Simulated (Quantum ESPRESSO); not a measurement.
# Bands by layer and vacuum level of monolayer P, strain -2 %, part 3 of 5

Aim: the bands that angle-resolved photoemission would see on monolayer P, strain -2 %, and the vacuum level.

Quantum ESPRESSO 7.5; DFT, PBEsol, plane waves, ultrasoft GBRV pseudopotentials, scalar-relativistic.

So far, gap on the k-mesh (eV): step 2 (the crystal that the slab is cut from) 0.0576; step 3 (relaxation) 0.476.

**4. Self-consistent run**

The self-consistent run comes first.

scf.in

```
&control
  calculation = 'scf'
  prefix = 'pes'
  outdir = './tmp'
  pseudo_dir = './pp'
  tprnfor = .true.
/
&system
  ibrav = 0
  nat = 4
  ntyp = 1
  ecutwfc = 40.0
  ecutrho = 200.0
  occupations = 'smearing'
  nbnd = 18
  smearing = 'fd'
  degauss = 0.00147
/
&electrons
  conv_thr = 2.4e-08
  mixing_beta = 0.3
  electron_maxstep = 120
  mixing_mode = 'local-TF'
/
ATOMIC_SPECIES
P 30.9738 p_pbesol_v1.5.uspp.F.UPF
CELL_PARAMETERS angstrom
 4.291713940 0.000000000 0.000000000
 0.000000000 3.250072050 0.000000000
 0.000000000 0.000000000 17.130766760
ATOMIC_POSITIONS crystal
P 0.423116860 0.000000000 0.562099340
P 0.076883140 0.500000000 0.562099340
P 0.923116860 0.500000000 0.437900660
P 0.576883140 0.000000000 0.437900660
K_POINTS automatic
6 8 1 0 0 0
```

On the command line:

```console
> OMP_NUM_THREADS=1 mpirun -n 4 pw.x -nk 4 -in scf.in > scf.out
```

The log of the run:

```text
[banner, memory and clock lines left out]
Program PWSCF v.7.5 starts

          URL

     Message from routine setup:
     using ibrav=0 with symmetry is DISCOURAGED, use correct ibrav instead

     G-vector sticks info

     bravais-lattice index     =            0
     lattice parameter (alat)  =       8.1102  a.u.
     unit-cell volume          =    1612.4905 (a.u.)^3
     number of atoms/cell      =            4
     number of atomic types    =            1
     number of electrons       =        20.00
     number of Kohn-Sham states=           18
     kinetic-energy cutoff     =      40.0000  Ry
     charge density cutoff     =     200.0000  Ry
     scf convergence threshold =      2.4E-08
     mixing beta               =       0.3000
     number of iterations used =            8  local-TF  mixing
     Exchange-correlation= SLA  PW   PSX  PSC
                           (   1   4  10   8   0   0   0)

     celldm(1)=   8.110164  celldm(2)=   0.000000  celldm(3)=   0.000000
     celldm(4)=   0.000000  celldm(5)=   0.000000  celldm(6)=   0.000000

     crystal axes: (cart. coord. in units of alat)
               a(1) = (   1.000000   0.000000   0.000000 )
               a(2) = (   0.000000   0.757290   0.000000 )
               a(3) = (   0.000000   0.000000   3.991591 )

     reciprocal axes: (cart. coord. in units 2 pi/alat)
               b(1) = (  1.000000  0.000000  0.000000 )
               b(2) = (  0.000000  1.320498  0.000000 )
               b(3) = (  0.000000  0.000000  0.250527 )

     PseudoPot. # 1 for P  read from file:
     ./pp/p_pbesol_v1.5.uspp.F.UPF
     Pseudo is Ultrasoft + core correction, Zval =  5.0
     Generated by new atomic code, or converted to UPF format
     Using radial grid of  903 points,  6 beta functions with:
                l(1) =   0
                l(2) =   0
                l(3) =   1
                l(4) =   1
                l(5) =   2
                l(6) =   2
     Q(r) pseudized with  8 coefficients,  rinner =    1.300   1.300   1.300
                                                       1.300   1.300

     atomic species   valence    mass     pseudopotential
     P                 5.00    30.97380     P ( 1.00)

      8 Sym. Ops., with inversion, found ( 4 have fractional translation)

   Cartesian axes

     site n.     atom                  positions (alat units)
         1        P      tau(   1) = (   0.4231169   0.0000000   2.2436707  )
         2        P      tau(   2) = (   0.0768831   0.3786450   2.2436707  )
         3        P      tau(   3) = (   0.9231169   0.3786450   1.7479203  )
         4        P      tau(   4) = (   0.5768831   0.0000000   1.7479203  )

     number of k points=    20  Fermi-Dirac smearing, width (Ry)=  0.0015
                       cart. coord. in units 2pi/alat
        k(    1) = (   0.0000000   0.0000000   0.0000000), wk =   0.0416667
        k(    2) = (   0.0000000   0.1650623   0.0000000), wk =   0.0833333
        k(    3) = (   0.0000000   0.3301245   0.0000000), wk =   0.0833333
        k(    4) = (   0.0000000   0.4951868   0.0000000), wk =   0.0833333
        k(    5) = (   0.0000000  -0.6602490   0.0000000), wk =   0.0416667
        k(    6) = (   0.1666667   0.0000000   0.0000000), wk =   0.0833333
        k(    7) = (   0.1666667   0.1650623   0.0000000), wk =   0.1666667
        k(    8) = (   0.1666667   0.3301245   0.0000000), wk =   0.1666667
        k(    9) = (   0.1666667   0.4951868   0.0000000), wk =   0.1666667
        k(   10) = (   0.1666667  -0.6602490   0.0000000), wk =   0.0833333
        k(   11) = (   0.3333333   0.0000000   0.0000000), wk =   0.0833333
        k(   12) = (   0.3333333   0.1650623   0.0000000), wk =   0.1666667
        k(   13) = (   0.3333333   0.3301245   0.0000000), wk =   0.1666667
        k(   14) = (   0.3333333   0.4951868   0.0000000), wk =   0.1666667
        k(   15) = (   0.3333333  -0.6602490   0.0000000), wk =   0.0833333
        k(   16) = (  -0.5000000   0.0000000   0.0000000), wk =   0.0416667
        k(   17) = (  -0.5000000   0.1650623   0.0000000), wk =   0.0833333
        k(   18) = (  -0.5000000   0.3301245   0.0000000), wk =   0.0833333
        k(   19) = (  -0.5000000   0.4951868   0.0000000), wk =   0.0833333
        k(   20) = (  -0.5000000  -0.6602490   0.0000000), wk =   0.0416667

     Dense  grid:    76995 G-vectors     FFT dimensions: (  40,  30, 150)

     Smooth grid:    55219 G-vectors     FFT dimensions: (  36,  30, 135)

     Initial potential from superposition of free atoms

     starting charge      19.9994, renormalised to      20.0000

     negative rho (up, down):  1.002E-04 0.000E+00
     Starting wfcs are   16 randomized atomic wfcs +    2 random wfcs

     per-process dynamical memory:    59.3 Mb

     Self-consistent Calculation

     iteration #  1     ecut=    40.00 Ry     beta= 0.30
     Davidson diagonalization with overlap
     ethr =  1.00E-02,  avg # of iterations =  5.1

     Threshold (ethr) on eigenvalues was too large:
     Diagonalizing with lowered threshold

     Davidson diagonalization with overlap
     ethr =  3.17E-04,  avg # of iterations =  3.4

     negative rho (up, down):  2.072E-06 0.000E+00

     total energy              =     -61.90729952 Ry
     estimated scf accuracy    <       0.06547400 Ry

     iteration #  2     ecut=    40.00 Ry     beta= 0.30
     Davidson diagonalization with overlap
     ethr =  3.27E-04,  avg # of iterations =  1.1

     total energy              =     -61.89408283 Ry
     estimated scf accuracy    <       0.04184909 Ry

     iteration #  3     ecut=    40.00 Ry     beta= 0.30
     Davidson diagonalization with overlap
     ethr =  2.09E-04,  avg # of iterations =  3.6

     total energy              =     -61.89626546 Ry
     estimated scf accuracy    <       0.00259786 Ry

     iteration #  4     ecut=    40.00 Ry     beta= 0.30
     Davidson diagonalization with overlap
     ethr =  1.30E-05,  avg # of iterations =  5.3

     total energy              =     -61.89581681 Ry
     estimated scf accuracy    <       0.00169702 Ry

     iteration #  5     ecut=    40.00 Ry     beta= 0.30
     Davidson diagonalization with overlap
     ethr =  8.49E-06,  avg # of iterations =  5.0

     total energy              =     -61.89591948 Ry
     estimated scf accuracy    <       0.00047927 Ry

     iteration #  6     ecut=    40.00 Ry     beta= 0.30
     Davidson diagonalization with overlap
     ethr =  2.40E-06,  avg # of iterations =  5.0

     negative rho (up, down):  1.755E-04 0.000E+00

     total energy              =     -61.89590775 Ry
     estimated scf accuracy    <       0.00031092 Ry

     iteration #  7     ecut=    40.00 Ry     beta= 0.30
     Davidson diagonalization with overlap
     ethr =  1.55E-06,  avg # of iterations =  5.2

     negative rho (up, down):  7.581E-04 0.000E+00

     total energy              =     -61.89599465 Ry
     estimated scf accuracy    <       0.00010310 Ry

     iteration #  8     ecut=    40.00 Ry     beta= 0.30
     Davidson diagonalization with overlap
     ethr =  5.16E-07,  avg # of iterations =  5.2

     negative rho (up, down):  1.170E-03 0.000E+00

     total energy              =     -61.89609253 Ry
     estimated scf accuracy    <       0.00003271 Ry

     iteration #  9     ecut=    40.00 Ry     beta= 0.30
     Davidson diagonalization with overlap
     ethr =  1.64E-07,  avg # of iterations =  5.5

     negative rho (up, down):  3.345E-04 0.000E+00

     total energy              =     -61.89609859 Ry
     estimated scf accuracy    <       0.00000267 Ry

     iteration # 10     ecut=    40.00 Ry     beta= 0.30
     Davidson diagonalization with overlap
     ethr =  1.34E-08,  avg # of iterations =  6.7

     negative rho (up, down):  2.494E-04 0.000E+00

     total energy              =     -61.89610143 Ry
     estimated scf accuracy    <       0.00000023 Ry

     iteration # 11     ecut=    40.00 Ry     beta= 0.30
     Davidson diagonalization with overlap
     ethr =  1.16E-09,  avg # of iterations =  3.4

     negative rho (up, down):  2.704E-04 0.000E+00

     End of self-consistent calculation

          k = 0.0000 0.0000 0.0000 (  6865 PWs)   bands (ev):

   -16.5597 -13.7870  -9.9585  -7.0791  -6.0861  -5.3866  -4.5622  -3.2179
    -2.7472  -1.0160  -0.5398   0.4774   1.8281   2.6705   3.1972   3.3124
     4.2523   4.8450

          k = 0.0000 0.1651 0.0000 (  6901 PWs)   bands (ev):

   -16.3652 -13.5861 -10.0956  -6.9220  -5.9084  -5.6508  -5.4762  -3.6043
    -3.1001  -1.0505  -0.3504   1.6294   1.9408   3.0853   3.4227   3.5080
     4.4031   4.4928

          k = 0.0000 0.3301 0.0000 (  6868 PWs)   bands (ev):

   -15.7868 -12.9861 -10.7810  -7.0669  -6.4832  -6.3921  -5.3921  -3.9318
    -2.8875  -1.5036   0.1493   0.2108   2.0879   2.7187   3.4943   4.0664
     4.2163   4.7292

          k = 0.0000 0.4952 0.0000 (  6920 PWs)   bands (ev):

   -14.8432 -12.1156 -11.9958  -8.9452  -6.3136  -5.9324  -4.6126  -3.6645
    -3.0912  -2.3847  -0.2462   0.5389   1.0165   1.2774   1.9861   3.7204
     5.0872   5.2785

          k = 0.0000-0.6602 0.0000 (  6884 PWs)   bands (ev):

   -13.5800 -13.5800 -10.6344 -10.6344  -5.8419  -5.8419  -3.8405  -3.8405
    -3.1702  -3.1702   0.1967   0.1967   0.6079   0.6079   2.3579   2.3579
     5.7257   5.7257

          k = 0.1667 0.0000 0.0000 (  6864 PWs)   bands (ev):

   -16.3931 -13.9182 -10.2953  -7.6464  -5.5480  -5.2581  -4.4305  -2.8171
    -2.2184  -1.9876   0.2639   0.6127   1.5468   2.3640   3.4263   3.7548
     4.3463   4.4610

          k = 0.1667 0.1651 0.0000 (  6874 PWs)   bands (ev):

   -16.1997 -13.7233 -10.3263  -7.5383  -5.9494  -5.5598  -4.5550  -3.9556
    -2.2322  -1.9207   0.3493   1.4173   2.0687   3.0401   3.3465   3.6426
     3.8607   4.5987

          k = 0.1667 0.3301 0.0000 (  6882 PWs)   bands (ev):

   -15.6255 -13.1532 -10.7179  -7.6240  -6.9894  -6.2030  -4.5075  -4.2747
    -2.7315  -1.9407   0.5978   0.6832   1.5964   3.0678   3.7936   4.2266
     4.4419   4.9304

          k = 0.1667 0.4952 0.0000 (  6906 PWs)   bands (ev):

[...]
4.6625   5.2881

          k = 0.1667-0.6602 0.0000 (  6880 PWs)   bands (ev):

[...]
5.1593   5.1593

          k = 0.3333 0.0000 0.0000 (  6886 PWs)   bands (ev):

[...]
4.1071   4.6882

          k = 0.3333 0.1651 0.0000 (  6886 PWs)   bands (ev):

[...]
4.3230   4.6914

          k = 0.3333 0.3301 0.0000 (  6880 PWs)   bands (ev):

[...]
4.9419   5.4585

          k = 0.3333 0.4952 0.0000 (  6903 PWs)   bands (ev):

[...]
5.5622   5.9187

          k = 0.3333-0.6602 0.0000 (  6908 PWs)   bands (ev):

[...]
4.9912   4.9912

          k =-0.5000 0.0000 0.0000 (  6920 PWs)   bands (ev):

[...]
5.1507   5.1508

          k =-0.5000 0.1651 0.0000 (  6904 PWs)   bands (ev):

   -15.0046 -15.0046  -9.7934  -9.7934  -5.0007  -5.0007  -4.2619  -4.2619
    -1.7697  -1.7697   1.7059   1.7059   2.2048   2.2048   3.2565   3.2565
     5.3647   5.3648

          k =-0.5000 0.3301 0.0000 (  6880 PWs)   bands (ev):

   -14.4623 -14.4623  -9.6471  -9.6471  -6.7681  -6.7681  -4.1169  -4.1169
    -2.5998  -2.5998   1.8962   1.8962   2.6474   2.6474   4.5166   4.5166
     5.5213   5.5213

          k =-0.5000 0.4952 0.0000 (  6886 PWs)   bands (ev):

   -13.6452 -13.6452 -10.2574 -10.2574  -7.1527  -7.1527  -4.9432  -4.9432
    -2.7549  -2.7549   1.7409   1.7409   2.9316   2.9316   4.4768   4.4768
     6.0143   6.0143

          k =-0.5000-0.6602 0.0000 (  6912 PWs)   bands (ev):

   -13.0501 -13.0501 -10.9812 -10.9812  -6.2583  -6.2583  -6.2429  -6.2429
    -2.5243  -2.5243   1.2882   1.2882   3.6035   3.6035   4.8484   4.8484
     4.8521   4.8521

     the Fermi energy is    -0.7744 ev

!    total energy              =     -61.89610157 Ry
     estimated scf accuracy    <       0.00000002 Ry
     smearing contrib. (-TS)   =      -0.00000001 Ry
     internal energy E=F+TS    =     -61.89610155 Ry

     The total energy is F=E-TS. E is the sum of the following terms:
     one-electron contribution =    -299.06108146 Ry
     hartree contribution      =     153.37538891 Ry
     xc contribution           =     -23.50015199 Ry
     ewald contribution        =     107.28974299 Ry

     convergence has been achieved in  11 iterations

     negative rho (up, down):  2.704E-04 0.000E+00

     Forces acting on atoms (cartesian axes, Ry/au):

     atom    1 type  1   force =     0.00063019    0.00000000    0.00187428
     atom    2 type  1   force =    -0.00063019    0.00000000    0.00187428
     atom    3 type  1   force =     0.00063019    0.00000000   -0.00187428
     atom    4 type  1   force =    -0.00063019    0.00000000   -0.00187428

     Total force =     0.003955     Total SCF correction =     0.000155

     XML data file, charge density, pseudopotentials, collected wavefunctions

                                        0.00s GPU  (     338 calls)
```

Elapsed: 13 s, on 4 MPI ranks of AMD EPYC 9R14 (Zen 4), shared host; 52 s of CPU time.

Numbers from this step:

```yaml
free_energy: -842.1394 eV
fermi_energy: -0.7744 eV
gap_on_the_k_mesh: 0.4761 eV
```

**5. Planar potential and vacuum level**

pp.x writes the bare plus Hartree potential and average.x takes its planar mean, whose flat part in the vacuum is the vacuum level.

pp.in

```
&inputpp
  prefix = 'pes'
  outdir = './tmp'
  filplot = 'v.dat'
  plot_num = 11
/
```

average.in

```
1
v.dat
1.0
400
3
3.779
```

On the command line:

```console
> OMP_NUM_THREADS=1 pp.x -in pp.in > pp.out
> OMP_NUM_THREADS=1 average.x < average.in > average.out
```

The log of the run:

```text
[banner, memory and clock lines left out]
Program POST-PROC v.7.5 starts

          URL

     ./tmp/pes.save/

     IMPORTANT: XC functional enforced from input :
     Exchange-correlation= PBESOL
                           (   1   4  10   8   0   0   0)
     Any further DFT definition will be discarded
     Please, verify this is what you really want

     G-vector sticks info

     negative rho (up, down):  2.704E-04 0.000E+00

     Calling punch_plot, plot_num =  11
     Writing data to file  v.dat
     Message from routine chdens:
     namelist plot not found or invalid, exiting
```

Run time: 2.8 s. Hardware: 1 MPI rank.

This step gave:

```yaml
ionisation_potential_upper_face: 4.801 eV
upper_vacuum_level_less_the_lowest_empty_level_kohn_sham_affinity: 4.325 eV
ionisation_potential_lower_face: 4.801 eV
```

From the valence-band maximum. Table of planar mean, electrostatic potential by z:

```csv
z (Å),"planar mean, electrostatic potential (eV)"
0,4.80
1,4.80
2,4.80
3,4.80
4,4.80
5,4.77
6,4.12
7,-7.91
8,-8.86
9,-5.32
10,-11.9
11,3.79
12,4.75
13,4.80
14,4.80
15,4.80
16,4.80
17,4.80
```

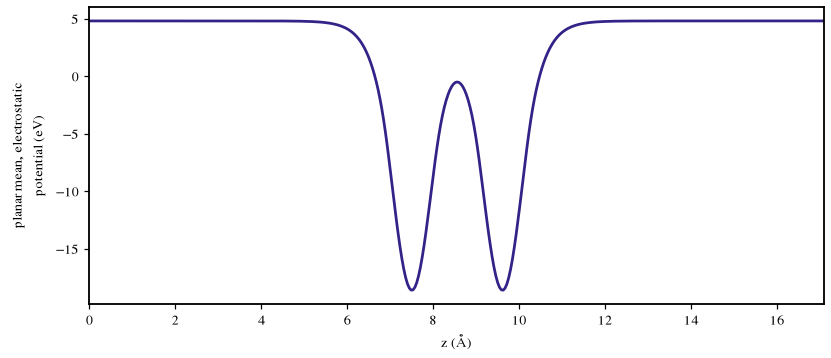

Planar mean, electrostatic potential against z.

(Continued in part 4 of 5.)

[Logs are printed without paths, hosts, clocks, repeated set-up lines and the standing remarks that a program may print on its own settings, such as how far it seeks lower states.]

[Hosts, paths, dates, database ids (printed as entryN), source tags and the programs' standing remarks are cut or masked in the printed files.]

[Maps of the electrostatic potential energy from the unnamed code leave out the sawtooth potential of an applied field or a dipole correction, so their vacuum need not be flat; work functions include it.]
